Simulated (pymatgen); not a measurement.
# X-ray and neutron powder patterns of LiFeP

LiFeP in the orthorhombic space group Cmcm; a = 3.686 Å, b = 11.349 Å and c = 3.754 Å (computed by DFT). The two patterns below are simulations from the same structure, for Cu Kα₁ radiation (1.5406 Å) and neutrons of 2.41 Å (without magnetic scattering). The axis Q = 4π sin θ/λ doesn’t depend on the wavelength, so lines of the same planes stand at the same place.

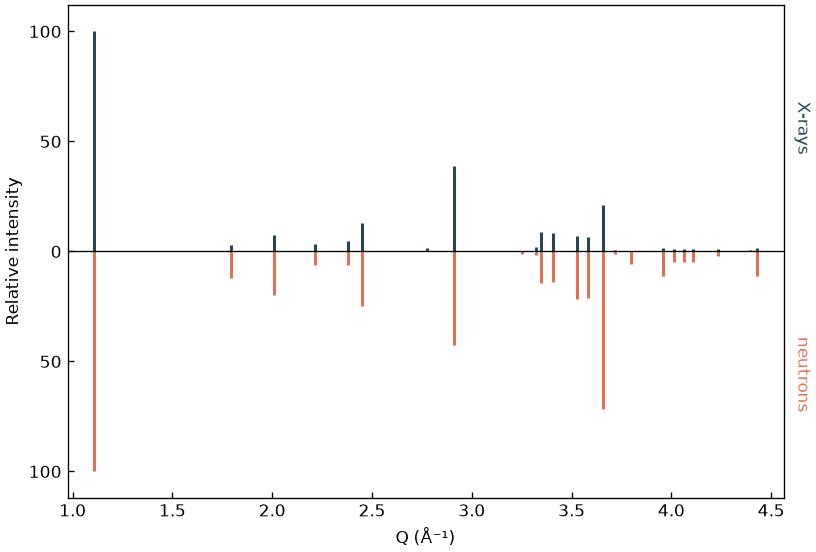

(020), at d = 5.674 Å, is the strongest line with both in the range shown. (151) goes from 21 % with X-rays to 72 % with neutrons. X-rays scatter from electrons, so Fe with 26 of them outweighs Li with 3, and the atoms' scattering falls off towards high Q. Neutrons scatter from nuclei, without such a fall-off, and with scattering lengths that have nothing to do with the number of electrons: 9.4 fm for Fe, 5.1 fm for P and −1.9 fm for Li. The negative sign of Li means a phase opposite to that of the other nuclei. The X-ray pattern was computed with B factors of 1.1 to 2.0 Å², the neutron pattern with B factors of 1.1 to 2.7 Å². Both patterns are scaled to their strongest line in the range shown; lines under about 0.5 % are missing. The structure is taken as given: this run doesn't tell whether it is the form that the compound takes at room conditions.

Wall times of the underlying runs (pymatgen, LiFeP), all on 1 thread of Arm Neoverse V2, shared host:

| run | wall time |
| --- | --- |
| X-ray powder pattern | 1.4 s |
| neutron powder pattern | 1.3 s |
